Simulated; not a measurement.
**Single-point calculation of Ti$_{36}$SO$_{17}$ (charge −1) (part 1 of 3)**

- system: Ti$_{36}$SO$_{17}$ (defect cell, 54 atoms in the cell, total charge −1)
- method: DFT PBE, scalar-relativistic, plane waves, PAW, spin-polarised

The structure derives from an entry of the Crystallography Open Database.

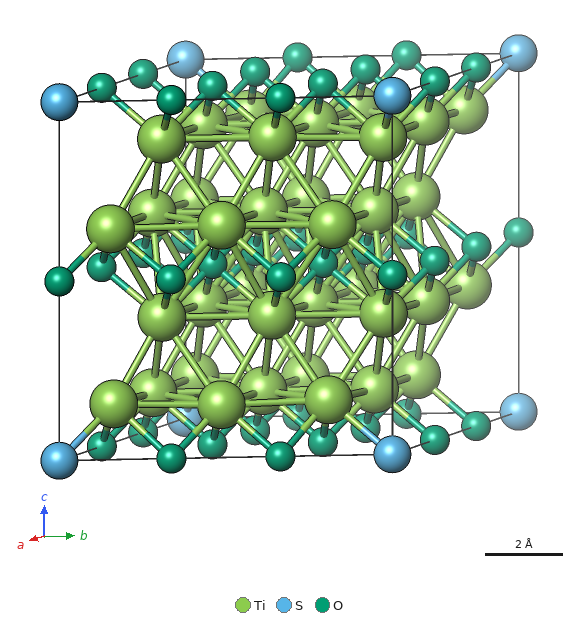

The structure as given in the input (ball-and-stick view of the cell of the calculation, seen slightly off an axis). An atom can appear more than once, as a periodic image.

**Input**
```yaml
crystal:
  lattice:
    - [8.7582, 0.0, 0.0]
    - [-4.3791, 7.584824, 0.0]
    - [0.0, 0.0, 9.426]
  atoms:
    - { symbol: Ti, position: [0.236914265, 0.1183361361, 0.1420186184], spin: 0.2 }
    - { symbol: Ti, position: [0.2227768164, 0.1112518059, 0.6312738051] }
    - { symbol: Ti, position: [0.2222412198, 0.4443878986, 0.1332362596] }
    - { symbol: Ti, position: [0.2232664145, 0.4465441108, 0.6307020092] }
    - { symbol: Ti, position: [0.2222078835, 0.7775845621, 0.1332652085] }
    - { symbol: Ti, position: [0.2232954927, 0.7765082004, 0.6306654605] }
    - { symbol: Ti, position: [0.5563372831, 0.1125555069, 0.1348331666] }
    - { symbol: Ti, position: [0.5550832862, 0.1100788778, 0.635647296] }
    - { symbol: Ti, position: [0.5562985738, 0.4435276143, 0.1347411015] }
    - { symbol: Ti, position: [0.5550929698, 0.444735625, 0.635660165] }
    - { symbol: Ti, position: [0.5554997716, 0.7776598987, 0.1332369941] }
    - { symbol: Ti, position: [0.5532158149, 0.776471252, 0.6306619377] }
    - { symbol: Ti, position: [0.8815482061, 0.118356502, 0.1420548916], spin: 0.2 }
    - { symbol: Ti, position: [0.8885235839, 0.1112313644, 0.6312604896] }
    - { symbol: Ti, position: [0.887207051, 0.4434492931, 0.1347809792] }
    - { symbol: Ti, position: [0.8897429573, 0.4447462082, 0.6356691076] }
    - { symbol: Ti, position: [0.8815066145, 0.762913314, 0.1420056121], spin: 0.2 }
    - { symbol: Ti, position: [0.8885775443, 0.7770258112, 0.6312648642] }
    - { symbol: Ti, position: [0.1113512665, 0.2226529535, 0.3686058383] }
    - { symbol: Ti, position: [0.1184484778, 0.2368618848, 0.8578275168], spin: 0.2 }
    - { symbol: Ti, position: [0.1101650928, 0.5549588543, 0.3640931647] }
    - { symbol: Ti, position: [0.1126715863, 0.5562264502, 0.8651624953] }
    - { symbol: Ti, position: [0.1113380741, 0.8884783131, 0.3685351969] }
    - { symbol: Ti, position: [0.1184411056, 0.88134124, 0.8578243427], spin: 0.2 }
    - { symbol: Ti, position: [0.4466229163, 0.2232139255, 0.3691101771] }
    - { symbol: Ti, position: [0.4445155395, 0.2220892484, 0.8666351366] }
    - { symbol: Ti, position: [0.4448285963, 0.5549743296, 0.3641241548] }
    - { symbol: Ti, position: [0.4436102705, 0.5561679036, 0.8650661745] }
    - { symbol: Ti, position: [0.4448158348, 0.8895962187, 0.3641190318] }
    - { symbol: Ti, position: [0.443634278, 0.8872010965, 0.8651127136] }
    - { symbol: Ti, position: [0.7766269495, 0.2231864819, 0.3691312746] }
    - { symbol: Ti, position: [0.7777172855, 0.2221797586, 0.8666394137] }
    - { symbol: Ti, position: [0.776604615, 0.5531752337, 0.3690989317] }
    - { symbol: Ti, position: [0.7776830482, 0.5552767121, 0.8666133993] }
    - { symbol: Ti, position: [0.7771890946, 0.888470067, 0.3686103633] }
    - { symbol: Ti, position: [0.7629543507, 0.8813462181, 0.8577671511], spin: 0.2 }
    - { symbol: S, position: [-4.53895e-05, -0.0001360895, -0.0001221598], spin: 0.2 }
    - { symbol: O, position: [-2.58691e-05, -0.0001442804, 0.4999392166] }
    - { symbol: O, position: [-1.51156e-05, 0.3362390027, -6.15027e-05] }
    - { symbol: O, position: [-5.27179e-05, 0.3343933934, 0.4999023926] }
    - { symbol: O, position: [-6.56267e-05, 0.6634979694, -6.01724e-05] }
    - { symbol: O, position: [-4.37209e-05, 0.6653449068, 0.4998642943] }
    - { symbol: O, position: [0.3363525307, -0.0001321167, -3.90742e-05] }
    - { symbol: O, position: [0.3344683804, -0.0001336779, 0.4998578418] }
    - { symbol: O, position: [0.3363601754, 0.3362404607, -6.32972e-05] }
    - { symbol: O, position: [0.3344559796, 0.3343864341, 0.4999089313] }
    - { symbol: O, position: [0.333344952, 0.6665608415, 8.60343e-05] }
    - { symbol: O, position: [0.3332390394, 0.6664940322, 0.4966890152] }
    - { symbol: O, position: [0.6635822163, -0.0001447771, -5.11415e-05] }
    - { symbol: O, position: [0.6654241617, -0.0001577521, 0.4999138795] }
    - { symbol: O, position: [0.6666242713, 0.333137082, -0.0001725776] }
    - { symbol: O, position: [0.6666259271, 0.3331813094, 0.5030390377] }
    - { symbol: O, position: [0.6635704276, 0.6634828738, -0.0001117179] }
    - { symbol: O, position: [0.6654213893, 0.6653108532, 0.4999155234] }
magnetization:
  spin_polarized: true
total_charge: -1
basis:
  ecutwfc: 420
  fft_grid_basis: typed
kpoints:
  mp_grid: { grid: [3, 3, 1] }
hamiltonian:
  xc: pbe
  pseudopotentials: { kind: paw }
scf:
  occupations: { method: gaussian, width: 0.05 }
output:
  forces: true
  stress: false
  eigenvalues: true
  bader: true
  write_density: true
  volumetric_format: npy
  populations: true
```

Launched with:
```bash
dft run input.yaml --threads 8 --pin off --max-ram 16384MiB --backend cpu --events-out ev --progress --plain --runs-dir out
```

**What the program printed**
```
Engine: dft, aarch64-unknown-linux-gnu
Pseudopotentials: kind: paw
Pseudopotential: Ti, paw, valence charge 12, recommended cutoff 420 eV (normal), Ti.paw
Pseudopotential: S, paw, valence charge 6, recommended cutoff 420 eV (normal), S.paw
Pseudopotential: O, paw, valence charge 6, recommended cutoff 420 eV (normal), O.paw
Functional definition: PBE
  parameter kappa = 0.804
  parameter beta = 0.06672455060314922
  exchange = pbe_x(kappa = kappa, mu = beta*pi^2/3)
  correlation = pbe_c(beta = beta)
Crystal: 54 atoms, lattice volume = 626.164 Å³
Basis set: ecut = 420 eV, 12253 PW (Γ), exchange–correlation on 120×120×128 points (8 copies of the dense FFT grid, shifted against one another)
Bands: 326, of which v1, the nominal top of the filled ones, is band 271 counted from 1 (270 counted from 0)
Symmetry: 1 space group operations
Space group: P1 (ITA 1), of the structure as read, at distance tolerance 8.6e-5 Å
Magnetic group: BNS 1.1 (UNI 1), of the structure as read, at distance tolerance 8.6e-5 Å
k-points: 5 of 9 (time reversal used)
Non-local potential: Ti, projectors of the file, l = 0: 3, l = 1: 2, l = 2: 3, l = 3: 1
Non-local potential: S, projectors of the file, l = 0: 2, l = 1: 2, l = 2: 2
Non-local potential: O, projectors of the file, l = 0: 2, l = 1: 2, l = 2: 1
PAW form: soft (Blöchl's): semilocal exchange-correlation on the pseudo side does not see the compensation charge
PAW one-centre angular grid: Ti, 590 points (default); XC on 64 Gauss nodes
PAW one-centre angular grid: S, 110 points (default); XC on 64 Gauss nodes
PAW one-centre angular grid: O, 110 points (default); XC on 64 Gauss nodes
Initial density: superposition of atomic densities (chi_scale 0.1, normalization cell, long waves kept (reshape's long-wave potential 0.17 eV rms))
Starting moments: Σ|m| = 1.4 μB on 7 of 54 sites
Initial wavefunctions: pseudopotential atomic-orbital guess
Functional: x = pbe(κ = 0.804, μ = 0.2195149727645171), c = pbe(β = 0.06672455060314922)
SCF iter   1: F=—  HF=-100636.255361 eV  |F-HF|=—  |Δ(HF+E_count)|=         —  Δρ=8.63e-2 (↑8.60e-2 ↓8.63e-2)  dr2=3.68e2  dr2_m=1.06e-1  M=0.029 μB ∫|m|=0.202 μB  β_m=0.30  ethr=3.10e-3  ⟨swp⟩=5.0  Hψ=12679  notcnv=0  defer=10
Mixer restart at iter 1: flushing history
preconditioner: auto → Resta (q_TF=auto, 2.663 Å⁻¹)  ε∞=13.2  [insulator: Δε(μ)=0.082 eV  Ē_g=6.754 eV  σ=0.050 eV  W_gap=0.74  n_scr=210 (ndim 8)  ℏωp=23.6 eV  f_vac=0.000  D(μ)=14.82/eV (n_scr^D=84)  ε∞_Penn≈13.2]
spin=Collinear: Resta preconditioning applied to the charge; magnetization (m = ρ↑ − ρ↓) channel mixes plain (no charge-response kernel on spin).
SCF iter   2: F=—  HF=-100592.239265 eV  |F-HF|=—  |Δ(HF+E_count)|=    4.40e1  Δρ=3.13e-2 (↑3.07e-2 ↓3.13e-2)  dr2=9.62e1  dr2_m=5.24e-2  M=0.027 μB ∫|m|=0.195 μB  β_m=0.38  ethr=3.10e-3  ⟨swp⟩=3.8  Hψ=6119  notcnv=0  defer=448
SCF iter   3: F=—  HF=-100579.307266 eV  |F-HF|=—  |Δ(HF+E_count)|=    1.29e1  Δρ=1.84e-2 (↑1.83e-2 ↓1.84e-2)  dr2=3.43e1  dr2_m=1.39e-2  M=0.016 μB ∫|m|=0.171 μB  β_m=0.55  ethr=3.10e-3  ⟨swp⟩=3.0  Hψ=4974  notcnv=0  defer=466
SCF iter   4: F=—  HF=-100570.260746 eV  |F-HF|=—  |Δ(HF+E_count)|=    9.05e0  Δρ=7.75e-3 (↑7.75e-3 ↓7.72e-3)  dr2=3.30e0  dr2_m=9.61e-5  M=-0.005 μB ∫|m|=0.045 μB  β_m=0.59  ethr=3.10e-3  ⟨swp⟩=3.8  Hψ=5051  notcnv=0  defer=464
SCF iter   5: F=—  HF=-100570.314781 eV  |F-HF|=—  |Δ(HF+E_count)|=   5.40e-2  Δρ=8.08e-3 (↑8.08e-3 ↓8.03e-3)  dr2=4.22e0  dr2_m=6.11e-5  M=-0.004 μB ∫|m|=0.025 μB  β_m=0.49  ethr=6.11e-4  ⟨swp⟩=4.6  Hψ=4624  notcnv=0  defer=464
SCF iter   6: F=—  HF=-100570.098271 eV  |F-HF|=—  |Δ(HF+E_count)|=   2.17e-1  Δρ=3.04e-3 (↑3.04e-3 ↓3.00e-3)  dr2=4.35e-1  dr2_m=2.70e-5  M=-0.002 μB ∫|m|=0.015 μB  β_m=0.62  ethr=6.11e-4  ⟨swp⟩=2.0  Hψ=3680  notcnv=0  defer=464
SCF iter   7: F=—  HF=-100570.086539 eV  |F-HF|=—  |Δ(HF+E_count)|=   1.17e-2  Δρ=1.86e-3 (↑1.86e-3 ↓1.86e-3)  dr2=2.40e-1  dr2_m=6.54e-6  M=-0.001 μB ∫|m|=0.008 μB  β_m=0.52  ethr=8.04e-5  ⟨swp⟩=2.2  Hψ=3886  notcnv=0  defer=464
SCF iter   8: F=—  HF=-100570.073073 eV  |F-HF|=—  |Δ(HF+E_count)|=   1.35e-2  Δρ=3.93e-4 (↑3.93e-4 ↓3.88e-4)  dr2=5.52e-3  dr2_m=6.23e-7  M=-0.000 μB ∫|m|=0.004 μB  β_m=0.57  ethr=4.43e-5  ⟨swp⟩=2.0  Hψ=3594  notcnv=0  defer=464
SCF iter   9: F=—  HF=-100570.073557 eV  |F-HF|=—  |Δ(HF+E_count)|=   4.84e-4  Δρ=2.39e-4 (↑2.39e-4 ↓2.38e-4)  dr2=2.47e-3  dr2_m=1.80e-7  M=0.000 μB ∫|m|=0.002 μB  β_m=0.56  ethr=1.02e-6  ⟨swp⟩=2.0  Hψ=4278  notcnv=0  defer=464
SCF iter  10: F=—  HF=-100570.073796 eV  |F-HF|=—  |Δ(HF+E_count)|=   2.39e-4  Δρ=9.39e-5 (↑9.39e-5 ↓9.30e-5)  dr2=3.99e-4  dr2_m=5.38e-8  M=0.000 μB ∫|m|=0.002 μB  β_m=0.55  ethr=4.56e-7  ⟨swp⟩=2.0  Hψ=3830  notcnv=0  defer=464
SCF iter  11: F=—  HF=-100570.073759 eV  |F-HF|=—  |Δ(HF+E_count)|=   3.71e-5  Δρ=4.76e-5 (↑4.76e-5 ↓4.76e-5)  dr2=6.87e-5  dr2_m=1.67e-8  M=0.000 μB ∫|m|=0.001 μB  β_m=0.55  ethr=7.38e-8  ⟨swp⟩=2.0  Hψ=4294  notcnv=0  defer=464
SCF iter  12: F=—  HF=-100570.074007 eV  |F-HF|=—  |Δ(HF+E_count)|=   2.48e-4  Δρ=3.24e-5 (↑3.18e-5 ↓3.24e-5)  dr2=4.62e-5  dr2_m=7.22e-9  M=0.000 μB ∫|m|=0.001 μB  β_m=0.54  ethr=1.27e-8  ⟨swp⟩=2.0  Hψ=4262  notcnv=0  defer=464
SCF iter  13: F=—  HF=-100570.074008 eV  |F-HF|=—  |Δ(HF+E_count)|=   1.61e-6  Δρ=1.71e-5 (↑1.68e-5 ↓1.71e-5)  dr2=1.20e-5  dr2_m=3.27e-9  M=0.000 μB ∫|m|=0.000 μB  β_m=0.49  ethr=8.53e-9  ⟨swp⟩=2.0  Hψ=3793  notcnv=0  defer=464
SCF iter  14: F=—  HF=-100570.074008 eV  |F-HF|=—  |Δ(HF+E_count)|=   3.10e-7  Δρ=6.51e-6 (↑6.51e-6 ↓6.12e-6)  dr2=1.48e-6  dr2_m=1.39e-9  M=0.000 μB ∫|m|=0.000 μB  β_m=0.57  ethr=2.22e-9  ⟨swp⟩=2.0  Hψ=4216  notcnv=0  defer=464
SCF iter  15: F=—  HF=-100570.074008 eV  |F-HF|=—  |Δ(HF+E_count)|=   7.26e-8  Δρ=4.47e-6 (↑4.06e-6 ↓4.47e-6)  dr2=1.33e-6  dr2_m=4.88e-10  M=0.000 μB ∫|m|=0.000 μB  β_m=0.51  ethr=2.73e-10  ⟨swp⟩=2.0  Hψ=3977  notcnv=0  defer=464
SCF iter  16: F=—  HF=-100570.074008 eV  |F-HF|=—  |Δ(HF+E_count)|=   8.21e-8  Δρ=1.38e-6 (↑1.22e-6 ↓1.38e-6)  dr2=8.65e-8  dr2_m=1.73e-10  M=0.000 μB ∫|m|=0.000 μB  β_m=0.62  ethr=2.46e-10  ⟨swp⟩=2.0  Hψ=3542  notcnv=0  defer=464
SCF iter  17: F=-100570.074008 eV  HF=-100570.074008 eV  |F-HF|=3.02e-8  |Δ(HF+E_count)|=   4.58e-9  Δρ=8.38e-7 (↑7.79e-7 ↓8.38e-7)  dr2=3.53e-8  dr2_m=5.15e-11  M=-0.000 μB ∫|m|=0.000 μB  ethr=1.60e-11  ⟨swp⟩=15.7  Hψ=15839  notcnv=0
SCF 1 converged in 17 iterations: F = -100570.074008 eV  dr2 = 3.53e-8
  greatest PAW one-centre occupation: 0.999 electrons in one spin orbital (limit 2), on the Ti atom at site 22 (counted from 0), in its partial waves of l = 0
```

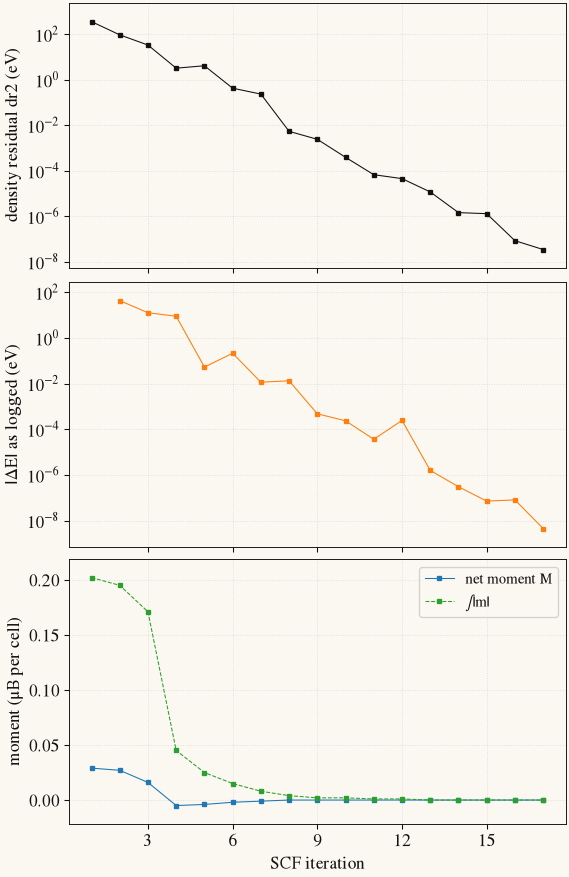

Convergence of the self-consistent field: density residual dr2, size of the energy change and magnetic moment against the SCF iteration. The residual falls almost steadily, with no more than small rises. The net moment stays at 0.0 μB per cell, and ∫|m| falls to zero.

```
WARN: the starting moments were not kept: the SCF closed with an absolute magnetisation of 6.6e-5 μB, where they sum to 1.4 μB in size (7 sites). That is at most 0.1 of that sum. Measured as dr2_m measures the in/out step, that magnetisation stands 5.9e-11 eV from none, at or under the dr2_threshold of 1.0e-7 eV: it is no larger than a step whose dr2_m would equal this threshold. The system may hold no moment; this SCF shows only that its start led to no more than that. To try another start: raise the starting moments (crystal.atoms[].spin, magnetization.per_species, magnetization.initial_magnetization, or on a non-collinear deck that types none of these the spinor_matrix: blocks that start its atoms; where the total moment is fixed, keep their sum and leave initial_magnetization as it is; typed ones take the place of any that the run laid by itself, positive ones on a crystal's lanthanoids without a Hubbard term where scf.initial_density.shell_occupations: [] is typed) or, if the notice of its spin-set hold's release reads "site moments contracting" or "site moments show no strong build", lengthen the hold (scf.mixing.spin_hold: { on: { confirm: 4 } }). Each may lead to a state that holds a moment. A second SCF, from the converged charge density, with the starting moments and any scf.initial_density.shell_occupations laid on it anew, would have followed, and was not run: the deck does not ask for one (magnetization.retry_lost_moments is false, the default). To let it run, set magnetization.retry_lost_moments: true and run the deck again, where that key's refused combinations let it; where memory then withholds it, that run's warning says so.
SCF converged after 17 iterations
Magnetization: -0.0000 μB (270.5000 up, 270.5000 down)
Absolute magnetization: 0.0001 μB (∫|ρ↑−ρ↓|, with the PAW one-centre terms)
Spin contamination: 0.0000 ħ² per cell (⟨S²⟩ above its minimum at these occupations)
Per-site moments (μB) at R_I (Å): [(2.248102275480649e-7, 0.8781166481711491), (-1.2750489670157647e-6, 0.8641231245798441), (-8.78142908735438e-7, 0.8667327501823332), (8.583905610433872e-7, 0.8631855569142152), (-9.301025069424799e-7, 0.8667694998847219), (8.344276747617168e-7, 0.8631192126190748), (-1.050080274685429e-6, 0.8652792934537376), (2.0003251150301098e-6, 0.8678131110729489), (-1.0637753949160155e-6, 0.8650721714015684), (2.029601388951617e-6, 0.8678046781112586), (-9.213089698605857e-7, 0.8666889651167174), (7.901035128157791e-7, 0.8631584876685369), (1.9661509460016452e-7, 0.8781991556466869), (-1.2585955956553963e-6, 0.864151872354511), (-1.1439365561221843e-6, 0.865289840806373), (2.0874909706336653e-6, 0.8679002226182385), (1.8841985819299313e-7, 0.8779811619564734), (-1.293079826862901e-6, 0.8641713132212502), (-1.1801574969844915e-6, 0.8641066046191874), (2.2665385659632842e-7, 0.8780911682894947), (2.1299933121901735e-6, 0.8677127433741526), (-1.0697201245306757e-6, 0.8651278238527959), (-1.1988596272605982e-6, 0.8641279154622565), (2.6728453323099115e-7, 0.878114372489866), (8.631410088594365e-7, 0.8631205725137705), (-8.652855765661058e-7, 0.866669331951766), (2.0619956951568913e-6, 0.867730041189355), (-1.0281867547560177e-6, 0.8651673612909857), (2.0632605114640832e-6, 0.8677240846822881), (-9.658345506081873e-7, 0.8651706325152829), (8.941054762091113e-7, 0.8630532056838266), (-8.776143337661713e-7, 0.8665129397468097), (9.100207562468164e-7, 0.8631242927463484), (-8.28585624402976e-7, 0.8667973695566926), (-1.2372967637631862e-6, 0.864065400689259), (2.7293646198925e-7, 0.8781716255519422), (5.2869577225262493e-8, 0.9246031972947796), (1.6691176815364274e-7, 0.864065400689259), (7.765350740059844e-8, 0.8651278238527959), (-5.796787040182793e-8, 0.8641407703169106), (7.933136125736926e-8, 0.8651855539697016), (-5.786136775307397e-8, 0.8642071582226778), (7.319619757980231e-8, 0.8652010496334815), (-5.467447405631704e-8, 0.8641563214759851), (7.610724724687293e-8, 0.8650721714015684), (-5.669635366211835e-8, 0.8642526661262601), (4.1380340540452283e-8, 0.8666889651167174), (-1.6967994138909683e-7, 0.8631192126190748), (7.515253595721604e-8, 0.8651706325152829), (-5.177050287283289e-8, 0.8642167257782049), (4.3532346438563015e-8, 0.8665129397468097), (-1.69876029720769e-7, 0.8630532056838266), (7.681324007233648e-8, 0.8651673612909857), (-5.419863763054308e-8, 0.8642002383144389)]
Free energy (F): -100570.074008 eV
Harris-Foulkes:  -100570.074008 eV  (|F-HF|=3.02e-8)
Internal energy: -100570.064176 eV  (E = F + TS)
E sigma→0 (E₀):  -100570.069092 eV
Entropy (-TS):   -0.009832 eV (-0.182 meV/atom)
Fermi energy:    16.284589 eV
--- Per-component energies (eV) ---
  E_band       = -4143.548817
  E_kinetic    = 13072.977495
  E_local      = -30348.842653  (includes V_loc(G=0)·N_el)
  E_nonlocal   = 1126.116999
  E_hartree    = 12482.492452
  E_xc         = -4933.681419
  E_vxc        = -6179.503186  (∫ρ·V_xc dr)
  E_paw        = -41015.418076  (= ΣΔE_a)
  E_vpaw       = -6779.327567  (= ΣTr[D̂ρ^β])
  E_aug_tail   = 0.045083  (compensation charges beyond the density's cutoff)
  E_ewald      = -50953.754057
  E_smearing   = -0.009832  (= −TS)
  E_closure    = -0.000000  (closes the sum)
  E_deformation_potential = -25.571830  (in the stress; not in F)
  Σ components = -100570.074008   (vs F -100570.074008, Δ=0.00e0)
```

The run behind this (54 atoms in its input) took 6.6 min (wall time) on 8 threads of Arm Neoverse N1, with a peak memory of 7.5 GiB. The host was shared with other jobs. The program was a development build.
